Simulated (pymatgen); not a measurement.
# X-ray and neutron powder patterns of Cs₂Zn₃S₄

Cs₂Zn₃S₄ in the orthorhombic space group Ibam, with a = 5.828 Å, b = 11.371 Å and c = 13.971 Å (computed by DFT). Both patterns were computed from this one structure by kinematic theory, for Mo Kα radiation (0.7107 Å) and neutrons of 1.909 Å (nuclear scattering alone). The axis Q = 4π sin θ/λ doesn’t depend on the wavelength, so lines of the same planes stand at the same place.

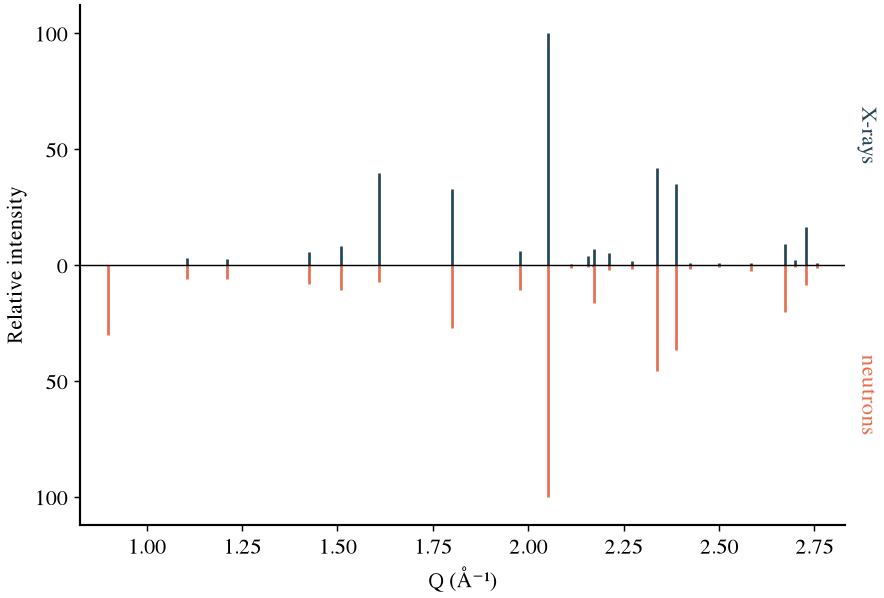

(123), at d = 3.064 Å, is the strongest line with both in the range shown. (121) goes from 40 % with X-rays to 7 % with neutrons. X-rays scatter from electrons, so Cs with 55 of them outweighs S with 16, and the atoms' scattering falls off towards high Q. Neutrons scatter from nuclei, without such a fall-off, and with scattering lengths that have nothing to do with the number of electrons: 5.4 fm for Cs, 5.7 fm for Zn and 2.8 fm for S. Both patterns are scaled to their strongest line in the range shown; lines under about 0.5 % are missing. The run says nothing on whether this crystal structure is the stable one.

What the underlying runs cost (pymatgen, Cs2Zn3S4), all on 1 thread of Arm Neoverse N1, shared host:

| run | wall time |
| --- | --- |
| X-ray powder pattern | 2.8 s |
| neutron powder pattern | 2.6 s |
